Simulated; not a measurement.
# Si: a test of stability by relaxation, part 2 of 4

Aim: for Si, relax the cell, disturb the structure and relax it again and break the symmetry and see whether a relaxation comes back.

DFT PBE, scalar-relativistic, plane waves, PAW. The steps go on from the part before.

## Step 5: The reference: the undisturbed cell on the scan's mesh

input.yaml

```yaml
crystal:
  lattice:
    - [-2.4092470368, 2.4092470368, 1.3226570659]
    - [2.4092470368, -2.4092470368, 1.3226570659]
    - [2.4092470368, 2.4092470368, -1.3226570659]
  atoms:
    - { symbol: Si, position: [0.25, 0.75, 0.5] }
    - { symbol: Si, position: [0.5, 0.5, 0.0] }
basis:
  ecutwfc: 420
kpoints:
  mp_grid: { grid: [14, 14, 14] }
hamiltonian:
  xc: pbe
scf:
  occupations: { method: gaussian, width: 0.15 }
output:
  forces: true
  stress: true
  eigenvalues: true
  write_density: true
  write_potential: true
  elf: true
  volumetric_format: npy
```

Command:

```
$ dft run input.yaml --threads 2 --pin off --max-ram 5120MiB --backend cpu --events-out ev --progress --plain --runs-dir out
```

Standard output:

```text
Warning: RAYON_NUM_THREADS=2 ignored (pool sized by the plan → 2); use --threads N
Engine: dft, x86_64-unknown-linux-gnu
Pseudopotentials: kind: paw
Pseudopotential: Si, paw, valence charge 4, recommended cutoff 420 eV (normal), Si.paw
Functional definition: PBE
  parameter kappa = 0.804
  parameter beta = 0.06672455060314922
  exchange = pbe_x(kappa = kappa, mu = beta*pi^2/3)
  correlation = pbe_c(beta = beta)
Crystal: 2 atoms, lattice volume = 30.709 Å³
Basis set: ecut = 420 eV, 601 PW (Γ), exchange–correlation on 50×50×50 points (8 copies of the dense FFT grid, shifted against one another)
Bands: 8, of which v1, the nominal top of the filled ones, is band 4 counted from 1 (3 counted from 0)
Symmetry: 16 space group operations
Space group: I41/amd (ITA 141), of the structure as read, at distance tolerance 3.1e-5 Å
k-points: 244 of 2744
Non-local potential: Si, projectors of the file, l = 0: 2, l = 1: 2, l = 2: 2
PAW form: soft (Blöchl's): semilocal exchange-correlation on the pseudo side does not see the compensation charge
PAW one-centre angular grid: Si, 110 points (default); XC on 64 Gauss nodes
Initial density: superposition of atomic densities (neutral atoms: chi_scale 0, normalization atom), corrected by the library's trained network
Initial wavefunctions: pseudopotential atomic-orbital guess
Functional: x = pbe(κ = 0.804, μ = 0.2195149727645171), c = pbe(β = 0.06672455060314922)
SCF iter   1: F=—  HF=-1271.044092 eV  |F-HF|=—  |Δ(HF+E_count)|=         —  Δρ=1.57e-3  dr2=2.91e-4  ethr=1.77e-3  ⟨swp⟩=5.0  Hψ=15172  notcnv=0
preconditioner: auto → none  [metal: Δε(μ)=0.012 eV  Ē_g=10.057 eV  σ=0.150 eV  W_gap=0.05  n_scr=4 (ndim 8)  ℏωp=19.0 eV  f_vac=0.000  D(μ)=0.85/eV (n_scr^D=4)  sad-step TF]
SCF iter   2: F=—  HF=-1271.044220 eV  |F-HF|=—  |Δ(HF+E_count)|=   1.28e-4  Δρ=9.08e-4  dr2=9.57e-5  ethr=3.64e-6  ⟨swp⟩=2.1  Hψ=4358  notcnv=0
SCF iter   3: F=—  HF=-1271.044315 eV  |F-HF|=—  |Δ(HF+E_count)|=   9.53e-5  Δρ=7.63e-5  dr2=1.52e-6  ethr=1.20e-6  ⟨swp⟩=2.0  Hψ=2904  notcnv=0
SCF iter   4: F=—  HF=-1271.044315 eV  |F-HF|=—  |Δ(HF+E_count)|=   2.60e-7  Δρ=2.49e-5  dr2=1.42e-7  ethr=1.90e-8  ⟨swp⟩=1.0  Hψ=1924  notcnv=0
iter 5 did not close the SCF: its close was put off for the readings that it lacked (scf_convergence_deferred on its scf_iter line)
SCF iter   5: F=-1271.044315 eV  HF=-1271.044315 eV  |F-HF|=9.04e-10  |Δ(HF+E_count)|=   1.63e-8  Δρ=2.55e-6  dr2=1.95e-9  ethr=1.78e-9  ⟨swp⟩=2.0  Hψ=2909  notcnv=0
SCF iter   6: F=-1271.044315 eV  HF=-1271.044315 eV  |F-HF|=2.11e-11  |Δ(HF+E_count)|=  7.00e-10  Δρ=4.12e-7  dr2=4.80e-11  ethr=2.44e-11  ⟨swp⟩=4.3  Hψ=9010  notcnv=0
SCF 1 converged in 6 iterations: F = -1271.044315 eV  dr2 = 4.80e-11
SCF converged after 6 iterations
Free energy (F): -1271.044315 eV
Harris-Foulkes:  -1271.044315 eV  (|F-HF|=2.11e-11)
Internal energy: -1271.034800 eV  (E = F + TS)
E sigma→0 (E₀):  -1271.039557 eV
Entropy (-TS):   -0.009515 eV (-4.757 meV/atom)
Fermi energy:    9.587913 eV
--- Per-component energies (eV) ---
  E_band       = 33.361945
  E_kinetic    = 81.587651
  E_local      = -4.772379  (includes V_loc(G=0)·N_el)
  E_nonlocal   = 50.947201
  E_hartree    = 2.424951
  E_xc         = -111.444295
  E_vxc        = -94.955643  (∫ρ·V_xc dr)
  E_paw        = -1024.833887  (= ΣΔE_a)
  E_vpaw       = -4.294811  (= ΣTr[D̂ρ^β])
  E_aug_tail   = 0.000014  (compensation charges beyond the density's cutoff)
  E_ewald      = -264.944057
  E_smearing   = -0.009515  (= −TS)
  E_closure    = 0.000000  (closes the sum)
  Σ components = -1271.044315   (vs F -1271.044315, Δ=0.00e0)
--- Forces (eV/Å), atoms counted from 1 ---
  atom   1  Si     0.00000000    -0.00000000     0.00000000
  atom   2  Si     0.00000000     0.00000000     0.00000000
  max |Σ_I F_I| component: 2.08e-17 eV/Å
--- Stress (GPa, compression-positive) ---
       -0.484473      -0.000000      -0.000000
       -0.000000      -0.484473       0.000000
       -0.000000      -0.000000       0.669019
  P = ⅓ Tr σ = -0.1000 GPa (-1.000 kbar)
--- Band table (eV; the first three rows and the last of 244) ---
  k-point 0: bands = ["-4.0909", "7.0788", "7.0788", "7.4399", "11.1767", "17.1398", "18.3529", "18.3529"]
  k-point 1: bands = ["-4.0278", "5.9600", "7.1362", "8.3062", "11.5903", "16.3061", "17.9076", "18.8233"]
  k-point 2: bands = ["-3.8387", "4.6168", "7.3083", "8.9876", "12.7317", "15.0759", "16.9877", "18.6418"]
  k-point 243: bands = ["1.2802", "1.2802", "2.8622", "2.8622", "15.4847", "15.4847", "22.3154", "22.3154"]
```

It took 2.2 s on 2 threads of Intel Xeon at 2.60GHz (Ice Lake), shared host; peak memory 0.41 GiB.

The maps below are laid out on this run's own conventional cell (a, b, c = 4.818, 4.818, 2.645 Å).

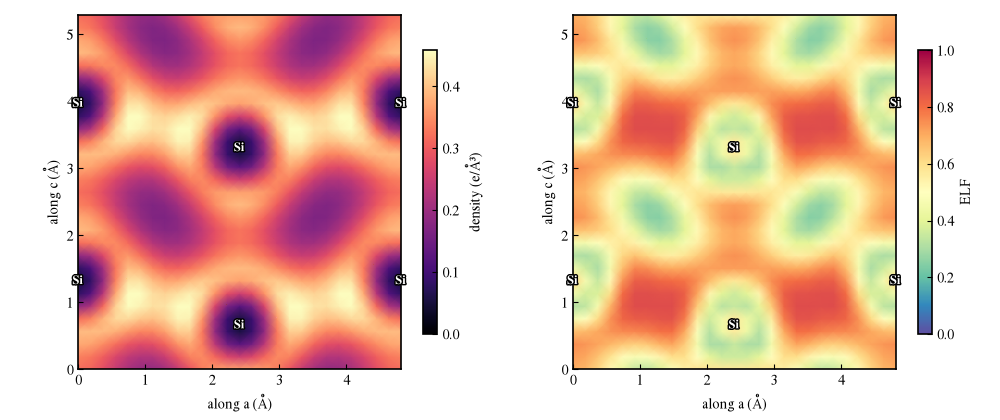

Density (left) and ELF (right) in a lattice plane of the grid's cell (edges 4.82 and 2.65 Å, at 0.000 of the third edge), which holds Si. Only atoms in the plane are labelled. Both are smooth fields of the valence electrons: close to the nuclei they are not physical.

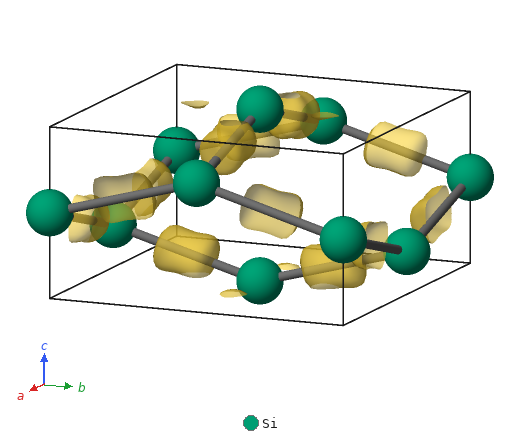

Surface of ELF = 0.81, drawn in one cell.

The highest ELF values outside the cores: 0.87 on the Si–Si line, 1.0 Å from Si.

The reference gives a free energy of -1271.0443 eV, pressure -0.10 GPa, largest force 0.000 eV/Å and gap on the mesh none (metal).

## Step 6: Breaking the symmetry

Atom 1 moved 0.45 Å. Displacements in the unstrained cell, with the mean shift removed:

```tsv
atom	ux (Å)	uy (Å)	uz (Å)
Si1	-0.196	-0.005	0.110
Si2	0.196	0.005	-0.110
```

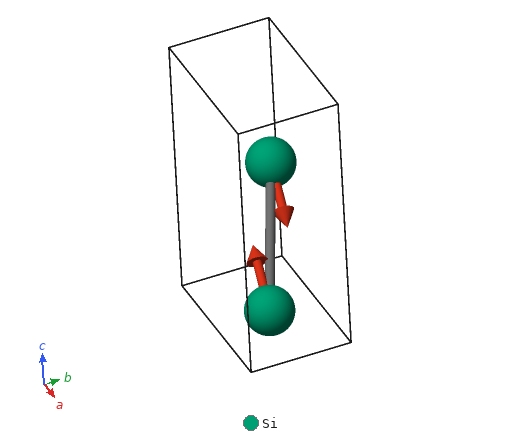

The displacements as arrows, enlarged. Each atom of the cell is drawn once.

## Step 7: The disturbed cell, one point

Edit input.yaml of step 5 so:

```diff
@@ -6,4 +6,4 @@
   atoms:
-    - { symbol: Si, position: [0.25, 0.75, 0.5] }
-    - { symbol: Si, position: [0.5, 0.5, 0.0] }
+    - { symbol: Si, position: [0.2905689044, 0.7507818403, 0.458304178] }
+    - { symbol: Si, position: [0.4594310956, 0.4992181597, 0.041695822] }
 basis:
@@ -20,5 +20 @@
   eigenvalues: true
-  write_density: true
-  write_potential: true
-  elf: true
-  volumetric_format: npy
```

Command:

```
$ dft run input.yaml --threads 2 --pin off --max-ram 5120MiB --backend cpu --events-out ev --progress --plain --runs-dir out
```

Standard output, shortened:

```text
Warning: RAYON_NUM_THREADS=2 ignored (pool sized by the plan → 2); use --threads N
[...]
Pseudopotentials: kind: paw
Pseudopotential: Si, paw, valence charge 4, recommended cutoff 420 eV (normal), Si.paw
Functional definition: PBE
[...]
Crystal: 2 atoms, lattice volume = 30.709 Å³
Basis set: ecut = 420 eV, 601 PW (Γ), exchange–correlation on 50×50×50 points (8 copies of the dense FFT grid, shifted against one another)
[...]
--- Forces (eV/Å), atoms counted from 1 ---
  atom   1  Si     4.99054987     0.01085182    -1.16795085
  atom   2  Si    -4.99054987    -0.01085182     1.16795085
[...]
--- Stress (GPa, compression-positive) ---
       42.569988      -0.096829      -7.472539
       -0.096829      -8.582661       0.038020
       -7.472539       0.038020       1.434558
  P = ⅓ Tr σ = 11.8073 GPa (118.073 kbar)
--- Band table (eV; the first three rows and the last of 1376) ---
  k-point 0: bands = ["-4.3322", "6.6846", "7.3811", "7.4293", "10.4239", "17.4028", "18.0410", "18.6145"]
[...]
```

Wall time 8.4 s (2 threads of Intel Xeon at 2.60GHz (Ice Lake), shared host); peak memory 0.7 GiB.

(Continued in part 3 of 4.)
